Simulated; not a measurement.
## Sc_B (0) in a 54-atom cell of BP (F-43m)

Wanted: the geometry of Sc_B at charge 0 in BP (F-43m), and the states that it brings. We take a cell of 54 host atoms with 1 B taken out and 1 Sc put in.

Program: an electronic-structure code. Level of theory: plane-wave PAW DFT, r2SCAN; relaxation and single points of a defect supercell. Results are calculated unless marked as measured.

### 1. Set-up

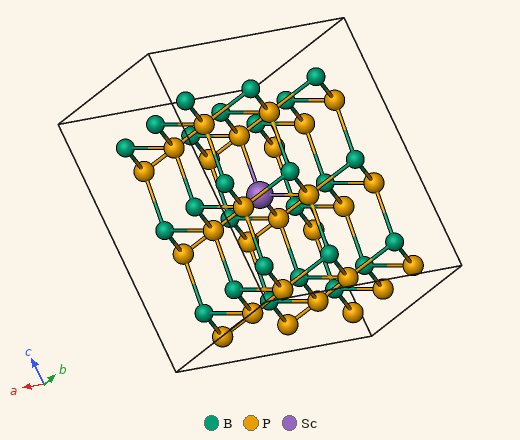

The cell as given, slightly off an axis (boron teal, phosphorus orange, scandium purple).

The cell holds 54 atoms: 26 B, 27 P and 1 Sc. Cell: a = 9.623 Å, b = 9.623 Å, c = 9.623 Å, α = 60.0°, β = 60.0°, γ = 60.0°. It derives from BP (space group F-43m). Nearest the centre at fractional (0.667, 0.333, 0.667): Sc47 at 0.00 Å, P22 at 1.96 Å, P40 at 1.96 Å, P24 at 1.96 Å, P28 at 1.96 Å, B41 at 3.21 Å, B35 at 3.21 Å, B29 at 3.21 Å.

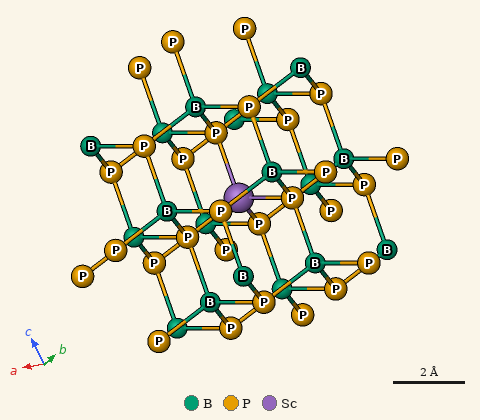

The atoms within 5 Å of the centre.

Screening for the image-charge correction: ε∞ = 9.31, ε0 = 9.42, computed on the host (DFPT, PBEsol, on the r2SCAN cell), and a cell off the functional's own equilibrium shifts the ionic part.

The cell's shortest repeat is 9.6 Å.

### 2. Geometry, r2SCAN

Each atom starts 0.05 Å or so off its site in a random direction: a symmetric start keeps its symmetry, and would miss off-centre moves and Jahn–Teller distortions. Forces are taken on a 2×2×2 shifted mesh.

q0.relax/input.yaml reads:

```yaml
crystal:
  lattice:
    - [0.0, 6.80455623, 6.80455623]
    - [6.80455623, 0.0, 6.80455623]
    - [6.80455623, 6.80455623, 0.0]
  atoms:
    - { symbol: B, position: [0.0, 0.0, 0.0] }
    - { symbol: P, position: [0.25, 0.25, 0.25] }
    - { symbol: B, position: [0.0, 0.0, 0.33333333] }
    - { symbol: P, position: [0.25, 0.25, 0.58333333] }
    - { symbol: B, position: [0.0, 0.0, 0.66666667] }
    - { symbol: P, position: [0.25, 0.25, 0.91666667] }
    - { symbol: B, position: [0.0, 0.33333333, 0.0] }
    - { symbol: P, position: [0.25, 0.58333333, 0.25] }
    - { symbol: B, position: [0.0, 0.33333333, 0.33333333] }
    - { symbol: P, position: [0.25, 0.58333333, 0.58333333] }
    - { symbol: B, position: [0.0, 0.33333333, 0.66666667] }
    - { symbol: P, position: [0.25, 0.58333333, 0.91666667] }
    - { symbol: B, position: [0.0, 0.66666667, 0.0] }
    - { symbol: P, position: [0.25, 0.91666667, 0.25] }
    - { symbol: B, position: [0.0, 0.66666667, 0.33333333] }
    - { symbol: P, position: [0.25, 0.91666667, 0.58333333] }
    - { symbol: B, position: [0.0, 0.66666667, 0.66666667] }
    - { symbol: P, position: [0.25, 0.91666667, 0.91666667] }
    - { symbol: B, position: [0.33333333, 0.0, 0.0] }
    - { symbol: P, position: [0.58333333, 0.25, 0.25] }
    - { symbol: B, position: [0.33333333, 0.0, 0.33333333] }
    - { symbol: P, position: [0.58333333, 0.25, 0.58333333] }
    - { symbol: B, position: [0.33333333, 0.0, 0.66666667] }
    - { symbol: P, position: [0.58333333, 0.25, 0.91666667] }
    - { symbol: B, position: [0.33333333, 0.33333333, 0.0] }
    - { symbol: P, position: [0.58333333, 0.58333333, 0.25] }
    - { symbol: B, position: [0.33333333, 0.33333333, 0.33333333] }
    - { symbol: P, position: [0.58333333, 0.58333333, 0.58333333] }
    - { symbol: B, position: [0.33333333, 0.33333333, 0.66666667] }
    - { symbol: P, position: [0.58333333, 0.58333333, 0.91666667] }
    - { symbol: B, position: [0.33333333, 0.66666667, 0.0] }
    - { symbol: P, position: [0.58333333, 0.91666667, 0.25] }
    - { symbol: B, position: [0.33333333, 0.66666667, 0.33333333] }
    - { symbol: P, position: [0.58333333, 0.91666667, 0.58333333] }
    - { symbol: B, position: [0.33333333, 0.66666667, 0.66666667] }
    - { symbol: P, position: [0.58333333, 0.91666667, 0.91666667] }
    - { symbol: B, position: [0.66666667, 0.0, 0.0] }
    - { symbol: P, position: [0.91666667, 0.25, 0.25] }
    - { symbol: B, position: [0.66666667, 0.0, 0.33333333] }
    - { symbol: P, position: [0.91666667, 0.25, 0.58333333] }
    - { symbol: B, position: [0.66666667, 0.0, 0.66666667] }
    - { symbol: P, position: [0.91666667, 0.25, 0.91666667] }
    - { symbol: B, position: [0.66666667, 0.33333333, 0.0] }
    - { symbol: P, position: [0.91666667, 0.58333333, 0.25] }
    - { symbol: B, position: [0.66666667, 0.33333333, 0.33333333] }
    - { symbol: P, position: [0.91666667, 0.58333333, 0.58333333] }
    - { symbol: Sc, position: [0.66666667, 0.33333333, 0.66666667] }
    - { symbol: P, position: [0.91666667, 0.58333333, 0.91666667] }
    - { symbol: B, position: [0.66666667, 0.66666667, 0.0] }
    - { symbol: P, position: [0.91666667, 0.91666667, 0.25] }
    - { symbol: B, position: [0.66666667, 0.66666667, 0.33333333] }
    - { symbol: P, position: [0.91666667, 0.91666667, 0.58333333] }
    - { symbol: B, position: [0.66666667, 0.66666667, 0.66666667] }
    - { symbol: P, position: [0.91666667, 0.91666667, 0.91666667] }
  host:
    repeats: [3, 3, 3]
    atoms:
      - { symbol: B, position: [0.0, 0.0, 0.0] }
      - { symbol: P, position: [0.75, 0.75, 0.75] }
basis:
  ecutwfc: 500
  xc_grid: 2
hamiltonian:
  xc: r2scan
  pseudopotentials: { kind: paw, paw: { folder: soft_1 } }
kpoints:
  mp_grid: { grid: [2, 2, 2], shift: [0.5, 0.5, 0.5] }
scf:
  occupations: { method: fixed }
  max_iter: 60
output:
  forces: true
  charged_corrections:
    epsilon: 9.31
    static_epsilon: 9.42
    defect_position: [0.666667, 0.333333, 0.666667]
relax:
  f_tol: 0.02
  max_steps: 80
  random_displacement: { amplitude: 0.05, seed: 6037 }
checkpoint:
  write: "../q0.relax.run"
  compress: false
  write_wavefunctions: true
  write_every: 100000
```

The run is started by

```console
$ dft run input.yaml --threads 4 --pin off --max-ram 7536MiB --backend cpu --events-out ev --progress --plain --runs-dir out
```

Numbers of over 12 decimals in the logs are rounded to 6 here.

The program printed:

```text
[... repeated set-up lines and file paths are left out, and long positions are rounded to six places ...]
Engine: dft, aarch64-unknown-linux-gnu
Pseudopotentials: kind: paw
Pseudopotential: B, paw, valence charge 3, recommended cutoff 500 eV (meta_gga), soft_1/B.paw
Pseudopotential: P, paw, valence charge 5, recommended cutoff 500 eV (meta_gga), soft_1/P.paw
Pseudopotential: Sc, paw, valence charge 11, recommended cutoff 500 eV (meta_gga), soft_1/Sc.paw
Functional definition: r2SCAN
  parameter k0 = 0.174
  parameter k1 = 0.065
  parameter a1 = 4.9479
  exchange = r2scan_x(k0 = k0, k1 = k1, a1 = a1)
  correlation = r2scan_c
Crystal: 54 atoms, lattice volume = 630.129 Å³
Basis set: ecut = 500 eV, 16049 PW (Γ), exchange–correlation on 144×144×144 points (8 copies of the dense FFT grid, shifted against one another)
Bands: 166, of which v1, the nominal top of the filled ones, is band 112 counted from 1 (111 counted from 0)
Symmetry: 1 space group operations
k-points: 4 of 8 (time reversal used)
Non-local potential: B, projectors of the file, l = 0: 2, l = 1: 2, l = 2: 1
Non-local potential: P, projectors of the file, l = 0: 2, l = 1: 2, l = 2: 1
Non-local potential: Sc, projectors of the file, l = 0: 3, l = 1: 2, l = 2: 3, l = 3: 1
PAW form: soft (Blöchl's): semilocal exchange-correlation on the pseudo side does not see the compensation charge
PAW frozen core: B, regenerated for the run's functional (the file was generated under x = pbe(κ = 0.804, μ = 0.219515), c = pbe(β = 0.066725))
PAW frozen core: P, regenerated for the run's functional (the file was generated under x = pbe(κ = 0.804, μ = 0.219515), c = pbe(β = 0.066725))
PAW frozen core: Sc, regenerated for the run's functional (the file was generated under x = pbe(κ = 0.804, μ = 0.219515), c = pbe(β = 0.066725))
PAW one-centre angular grid: B, 302 points (default); XC on 223 of its mesh's 2233 points in the sphere
PAW one-centre angular grid: P, 302 points (default); XC on 160 Gauss nodes
PAW one-centre angular grid: Sc, 590 points (default); XC on 224 Gauss nodes
Initial density: superposition of atomic densities (chi_scale 0.1, normalization cell, long waves kept (reshape's long-wave potential 0.11 eV rms))
Initial wavefunctions: pseudopotential atomic-orbital guess
Functional: x = r2scan, c = r2scan; τ floored in thin density (d = 2e-4 eV/Å³)
SCF iter   1: F=—  HF=-26743.829685 eV  |F-HF|=—  |Δ(HF+E_count)|=         —  Δρ=1.19e-1  dr2=2.17e2  dr2_τ=8.33e0  ethr=3.10e-3  ⟨swp⟩=5.5  Hψ=2607  notcnv=0  defer=208
preconditioner: auto → Resta (q_TF=auto, 2.296 Å⁻¹)  ε∞=4.7  [insulator: Δε(μ)=0.136 eV  Ē_g=11.333 eV  n_scr=136 (ndim 8)  ℏωp=21.7 eV  f_vac=0.000  ε∞_Penn≈4.7]
SCF iter   2: F=—  HF=-26730.720207 eV  |F-HF|=—  |Δ(HF+E_count)|=    1.31e1  Δρ=6.89e-2  dr2=5.12e1  dr2_τ=4.32e0  ethr=3.10e-3  ⟨swp⟩=4.8  Hψ=1700  notcnv=0  defer=204
SCF iter   3: F=—  HF=-26723.125031 eV  |F-HF|=—  |Δ(HF+E_count)|=    7.60e0  Δρ=3.86e-2  dr2=1.06e1  dr2_τ=1.55e-1  ethr=3.10e-3  ⟨swp⟩=4.2  Hψ=1216  notcnv=0  defer=204
SCF iter   4: F=—  HF=-26722.808157 eV  |F-HF|=—  |Δ(HF+E_count)|=   3.17e-1  Δρ=2.44e-2  dr2=7.29e0  dr2_τ=2.48e-1  ethr=3.10e-3  ⟨swp⟩=3.0  Hψ=1169  notcnv=0  defer=208
SCF iter   5: F=—  HF=-26721.662304 eV  |F-HF|=—  |Δ(HF+E_count)|=    1.15e0  Δρ=4.84e-3  dr2=4.98e-1  dr2_τ=6.89e-3  ethr=3.10e-3  ⟨swp⟩=3.2  Hψ=1167  notcnv=0  defer=203
SCF iter   6: F=—  HF=-26721.595026 eV  |F-HF|=—  |Δ(HF+E_count)|=   6.73e-2  Δρ=1.85e-3  dr2=6.42e-2  dr2_τ=6.33e-4  ethr=2.22e-4  ⟨swp⟩=4.0  Hψ=558  notcnv=0  defer=208
SCF iter   7: F=—  HF=-26721.586983 eV  |F-HF|=—  |Δ(HF+E_count)|=   8.04e-3  Δρ=3.63e-4  dr2=1.09e-3  dr2_τ=3.65e-5  ethr=2.87e-5  ⟨swp⟩=4.2  Hψ=949  notcnv=0  defer=208
SCF iter   8: F=—  HF=-26721.586750 eV  |F-HF|=—  |Δ(HF+E_count)|=   2.33e-4  Δρ=1.65e-4  dr2=3.48e-4  dr2_τ=9.47e-6  ethr=4.88e-7  ⟨swp⟩=3.0  Hψ=1308  notcnv=0  defer=208
SCF iter   9: F=—  HF=-26721.586691 eV  |F-HF|=—  |Δ(HF+E_count)|=   5.96e-5  Δρ=4.29e-5  dr2=2.16e-5  dr2_τ=4.57e-7  ethr=1.55e-7  ⟨swp⟩=3.0  Hψ=940  notcnv=0  defer=208
SCF iter  10: F=-26721.586687 eV  HF=-26721.586687 eV  |F-HF|=1.49e-7  |Δ(HF+E_count)|=   3.64e-6  Δρ=4.93e-6  dr2=2.90e-7  dr2_τ=1.32e-8  ethr=4.46e-9  ⟨swp⟩=6.0  Hψ=1962  notcnv=0
SCF 1 converged in 10 iterations: F = -26721.586687 eV  dr2 = 2.90e-7
  greatest PAW one-centre occupation: 0.998 electrons in one spin orbital (limit 2), on the Sc atom at site 46 (counted from 0), in its partial waves of l = 0
relax step   1: F+E_penalty+E_count = -26721.58668699 eV  Δ(F+E_penalty+E_count) = +0.000e0 eV  max|allowed force component| = 8.926e0 eV/Å  Δτ_max = 0.0000 Å  (10 SCF iters, dr2 threshold 1.00e-5 eV, accepted)
[... the SCF cycles and remarks between the steps are left out from here to the last step ...]
relax step   2: F+E_penalty+E_count = -26727.88351986 eV  Δ(F+E_penalty+E_count) = -6.297e0 eV  max|allowed force component| = 3.779e0 eV/Å  Δτ_max = 0.1949 Å  (5 SCF iters, dr2 threshold 1.00e-4 eV, accepted)
relax step   3: F+E_penalty+E_count = -26730.00709855 eV  Δ(F+E_penalty+E_count) = -2.124e0 eV  max|allowed force component| = 2.763e-1 eV/Å  Δτ_max = 0.2000 Å  (6 SCF iters, dr2 threshold 1.00e-4 eV, accepted)
relax step   4: F+E_penalty+E_count = -26730.03885063 eV  Δ(F+E_penalty+E_count) = -3.175e-2 eV  max|allowed force component| = 6.400e-2 eV/Å  Δτ_max = 0.0240 Å  (5 SCF iters, dr2 threshold 4.77e-6 eV, accepted)
relax step   5: F+E_penalty+E_count = -26730.04058697 eV  Δ(F+E_penalty+E_count) = -1.736e-3 eV  max|allowed force component| = 3.187e-2 eV/Å  Δτ_max = 0.0062 Å  (5 SCF iters, accepted)
relax step   6: F+E_penalty+E_count = -26730.04185065 eV  Δ(F+E_penalty+E_count) = -1.264e-3 eV  max|allowed force component| = 3.013e-2 eV/Å  Δτ_max = 0.0137 Å  (6 SCF iters, accepted)
relax step   7: F+E_penalty+E_count = -26730.04617103 eV  Δ(F+E_penalty+E_count) = -4.320e-3 eV  max|allowed force component| = 5.237e-2 eV/Å  Δτ_max = 0.0443 Å  (7 SCF iters, accepted)
relax step   8: F+E_penalty+E_count = -26730.05369987 eV  Δ(F+E_penalty+E_count) = -7.529e-3 eV  max|allowed force component| = 1.577e-1 eV/Å  Δτ_max = 0.0833 Å  (6 SCF iters, dr2 threshold 2.45e-6 eV, accepted)
relax step   9: F+E_penalty+E_count = -26730.07282453 eV  Δ(F+E_penalty+E_count) = -1.912e-2 eV  max|allowed force component| = 5.747e-1 eV/Å  Δτ_max = 0.1956 Å  (6 SCF iters, dr2 threshold 2.49e-5 eV, accepted)
relax step  10: F+E_penalty+E_count = -26730.09657160 eV  Δ(F+E_penalty+E_count) = -2.375e-2 eV  max|allowed force component| = 6.844e-1 eV/Å  Δτ_max = 0.1580 Å  (6 SCF iters, dr2 threshold 1.00e-4 eV, accepted)
[...]
relax step  21: F+E_penalty+E_count = -26730.15930700 eV  Δ(F+E_penalty+E_count) = -2.179e-4 eV  max|allowed force component| = 1.763e-2 eV/Å  Δτ_max = 0.0186 Å  (6 SCF iters, accepted)
relax step  22: F+E_penalty+E_count = -26730.16010090 eV  Δ(F+E_penalty+E_count) = -7.939e-4 eV  max|allowed force component| = 3.290e-2 eV/Å  Δτ_max = 0.0353 Å  (7 SCF iters, accepted)
relax step  23: F+E_penalty+E_count = -26730.16422019 eV  Δ(F+E_penalty+E_count) = -4.119e-3 eV  max|allowed force component| = 1.069e-1 eV/Å  Δτ_max = 0.0840 Å  (6 SCF iters, dr2 threshold 1.08e-6 eV, accepted)
relax step  24: F+E_penalty+E_count = -26730.17517823 eV  Δ(F+E_penalty+E_count) = -1.096e-2 eV  max|allowed force component| = 1.687e-1 eV/Å  Δτ_max = 0.1037 Å  (6 SCF iters, dr2 threshold 1.14e-5 eV, accepted)
relax step  25: F+E_penalty+E_count = -26730.18307300 eV  Δ(F+E_penalty+E_count) = -7.895e-3 eV  max|allowed force component| = 4.967e-1 eV/Å  Δτ_max = 0.1942 Å  (5 SCF iters, dr2 threshold 2.85e-5 eV, accepted)
relax step  26: F+E_penalty+E_count = -26730.20607828 eV  Δ(F+E_penalty+E_count) = -2.301e-2 eV  max|allowed force component| = 1.945e-1 eV/Å  Δτ_max = 0.0191 Å  (4 SCF iters, dr2 threshold 1.00e-4 eV, accepted)
relax step  27: F+E_penalty+E_count = -26730.26144508 eV  Δ(F+E_penalty+E_count) = -5.537e-2 eV  max|allowed force component| = 1.963e-1 eV/Å  Δτ_max = 0.1852 Å  (6 SCF iters, dr2 threshold 5.80e-6 eV, accepted)
relax step  28: F+E_penalty+E_count = -26730.27806303 eV  Δ(F+E_penalty+E_count) = -1.662e-2 eV  max|allowed force component| = 3.928e-1 eV/Å  Δτ_max = 0.1700 Å  (6 SCF iters, dr2 threshold 5.91e-6 eV, accepted)
relax step  29: F+E_penalty+E_count = -26730.34961098 eV  Δ(F+E_penalty+E_count) = -7.155e-2 eV  max|allowed force component| = 4.556e-1 eV/Å  Δτ_max = 0.1943 Å  (6 SCF iters, dr2 threshold 1.00e-4 eV, accepted)
relax step  30: F+E_penalty+E_count = -26730.42640047 eV  Δ(F+E_penalty+E_count) = -7.679e-2 eV  max|allowed force component| = 4.132e-2 eV/Å  Δτ_max = 0.0982 Å  (5 SCF iters, dr2 threshold 1.00e-4 eV, accepted)
relax step  31: F+E_penalty+E_count = -26730.42640367 eV  Δ(F+E_penalty+E_count) = -3.201e-6 eV  max|allowed force component| = 4.109e-2 eV/Å  Δτ_max = 0.0000 Å  (4 SCF iters, accepted)
SCF iter   1: F=—  HF=-26730.426865 eV  |F-HF|=—  |Δ(HF+E_count)|=         —  Δρ=3.62e-4  dr2=1.02e-3  dr2_τ=1.26e-3  ethr=2.14e-6  ⟨swp⟩=5.0  Hψ=1350  notcnv=0  defer=208
SCF iter   2: F=—  HF=-26730.427423 eV  |F-HF|=—  |Δ(HF+E_count)|=   5.57e-4  Δρ=1.92e-4  dr2=1.87e-4  dr2_τ=4.29e-6  ethr=4.54e-7  ⟨swp⟩=2.0  Hψ=1144  notcnv=0  defer=208
SCF iter   3: F=—  HF=-26730.427403 eV  |F-HF|=—  |Δ(HF+E_count)|=   2.00e-5  Δρ=4.50e-5  dr2=1.57e-5  dr2_τ=8.40e-7  ethr=8.35e-8  ⟨swp⟩=2.0  Hψ=921  notcnv=0  defer=208
SCF iter   4: F=—  HF=-26730.427195 eV  |F-HF|=—  |Δ(HF+E_count)|=   2.08e-4  Δρ=1.75e-5  dr2=2.39e-6  dr2_τ=1.38e-7  ethr=7.00e-9  ⟨swp⟩=3.0  Hψ=940  notcnv=0  defer=208
SCF iter   5: F=-26730.427195 eV  HF=-26730.427195 eV  |F-HF|=3.81e-8  |Δ(HF+E_count)|=   3.55e-8  Δρ=4.33e-6  dr2=8.98e-8  dr2_τ=5.45e-9  ethr=4.46e-11  ⟨swp⟩=4.5  Hψ=2325  notcnv=0
SCF 32 converged in 5 iterations: F = -26730.427195 eV  dr2 = 8.98e-8
relax step  32: F+E_penalty+E_count = -26730.42719517 eV  Δ(F+E_penalty+E_count) = -7.915e-4 eV  max|allowed force component| = 9.158e-3 eV/Å  Δτ_max = 0.0062 Å  (5 SCF iters, accepted)
NSCF: frozen V_eff on 4 k-points
the band table was solved once a step of the walk had ended and its energy, with any forces and stress, was formed, with the checks that follow a solve (3987 applications of the Hamiltonian). They found nothing against the state; [...]
iter 1 solved again at ethr=4.01e-11 eV; its pass at ethr=3.10e-3 eV (dr2=8.98e-8 eV) is discarded
SCF iter   1: F=—  HF=-26730.427195 eV  |F-HF|=—  |Δ(HF+E_count)|=         —  Δρ=4.33e-6  dr2=8.98e-8  dr2_τ=5.46e-9  ethr=4.01e-11  ⟨swp⟩=1.0  Hψ=1844  notcnv=0
SCF iter   2: F=-26730.427195 eV  HF=-26730.427195 eV  |F-HF|=1.74e-8  |Δ(HF+E_count)|=   2.83e-8  Δρ=2.71e-6  dr2=3.51e-8  dr2_τ=8.39e-10  ethr=4.01e-11  ⟨swp⟩=4.0  Hψ=1589  notcnv=0
SCF 33 converged in 2 iterations: F = -26730.427195 eV  dr2 = 3.51e-8
NSCF: frozen V_eff on 4 k-points
the band table was solved once a step of the walk had ended and its energy, with any forces and stress, was formed, with the checks that follow a solve (2490 applications of the Hamiltonian). They found nothing against the state; [...]
SCF converged after 2 iterations
Free energy (F): -26730.427195 eV
Harris-Foulkes:  -26730.427195 eV  (|F-HF|=1.74e-8)
Internal energy: -26730.427195 eV  (E = F + TS)
E sigma→0 (E₀):  -26730.427195 eV
Fermi energy:    9.728330 eV
--- Per-component energies (eV) ---
  E_band       = 397.659448
  E_kinetic    = 3449.770558
  E_local      = -2663.419669  (includes V_loc(G=0)·N_el)
  E_nonlocal   = 1187.876602
  E_hartree    = 885.311925
  E_xc         = -2800.861847
  E_vxc        = -3030.798554  (∫ρ·V_xc dr)
  E_paw        = -18353.982598  (= ΣΔE_a)
  E_vpaw       = -456.131349  (= ΣTr[D̂ρ^β])
  E_aug_tail   = 0.000027  (compensation charges beyond the density's cutoff)
  E_vtau       = 139.737762  (kinetic-family band-sum trace: ∫τ·v_τ [+ j·A + Jᵃ·Aᵃ] dr)
  E_ewald      = -8431.951463
  E_core_change = -3.170730  (= ΣΔE_core)
  E_smearing   = -0.000000  (= −TS)
  E_closure    = -0.000000  (closes the sum)
  Σ components = -26730.427195   (vs F -26730.427195, Δ=0.00e0)
--- Forces (eV/Å), atoms counted from 1 ---
  atom   1  B     -0.00127135     0.00012674    -0.00322796
  atom   2  P      0.00427650     0.00306522     0.00393242
  [... 19 atoms left out ...]
  atom  22  P      0.00373078     0.00450455     0.00065308
  [... 1 atom left out ...]
  atom  24  P     -0.00646913     0.00105394    -0.00026733
  atom  25  B     -0.00155050     0.00041949    -0.00088921
  [... 2 atoms left out ...]
  atom  28  P      0.00254575    -0.00294258     0.00274974
  atom  29  B     -0.00469553    -0.00160183     0.00344695
  [... 5 atoms left out ...]
  atom  35  B     -0.00034359    -0.00216263    -0.00016144
  [... 4 atoms left out ...]
  atom  40  P      0.00108606     0.00150787    -0.00312936
  atom  41  B      0.00461929    -0.00243367     0.00631383
  [... 3 atoms left out ...]
  atom  45  B      0.00205789    -0.00094652    -0.00482857
  [... 1 atom left out ...]
  atom  47  Sc    -0.00509030    -0.00177685    -0.00420850
  [... 7 atoms left out ...]
  max |Σ_I F_I| component: 2.74e-3 eV/Å
--- Band table (eV) ---
  k-point 0: bands = ["-40.3046", "-18.2704", "-18.2699", "-18.0892", [... 158 left out ...] "15.7471", "15.9568", "16.0865", "16.1244"]
  k-point 1: bands = ["-40.3046", "-18.2704", "-18.2699", "-18.0892", [... 158 left out ...] "15.7558", "15.7731", "15.8471", "15.9320"]
  [... further k-points left out ...]
--- Relaxed structure (32 steps of the walk, 32 accepted, 0 SCFs on fresh bases) ---
  F+E_penalty+E_count = -26730.42719517 eV   max|allowed force component| = 9.158e-3 eV/Å
  atoms:
    - { symbol: B, position: [-0.000214, 0.004764, -0.001220] }
    - { symbol: P, position: [0.248237, 0.253924, 0.247231] }
    [... 19 atoms left out ...]
    - { symbol: P, position: [0.559913, 0.247168, 0.558884] }
    [... 1 atom left out ...]
    - { symbol: P, position: [0.560150, 0.247161, 0.966911] }
    - { symbol: B, position: [0.323291, 0.339379, 0.004529] }
    [... 2 atoms left out ...]
    - { symbol: P, position: [0.591038, 0.561635, 0.590056] }
    - { symbol: B, position: [0.323209, 0.339261, 0.665959] }
    [... 5 atoms left out ...]
    - { symbol: B, position: [0.340591, 0.662274, 0.665126] }
    [... 4 atoms left out ...]
    - { symbol: P, position: [0.967867, 0.247156, 0.559167] }
    - { symbol: B, position: [0.661696, 0.000145, 0.660697] }
    [... 3 atoms left out ...]
    - { symbol: B, position: [0.666961, 0.339273, 0.322194] }
    [... 1 atom left out ...]
    - { symbol: Sc, position: [0.707635, 0.211817, 0.706682] }
    [... 7 atoms left out ...]
```

Elapsed: 11 min, on 4 threads of Arm Neoverse V1, shared host; peak memory 3.1 GiB.

(Part 1 of 2 ends here.)

[Logs are printed without paths, hosts, clocks, repeated set-up lines and the standing remarks that a program may print on its own settings, such as how far it seeks lower states.]

[Hosts, paths, dates, database ids (printed as entryN), source tags and the programs' standing remarks are cut or masked in the printed files.]

[A defect's name tells the site on which it was built; relaxed atoms can leave that site.]

[For some hosts the program warned that the k-mesh of the response run may be too coarse for force constants and the static dielectric constant; such warnings are not shown here.]
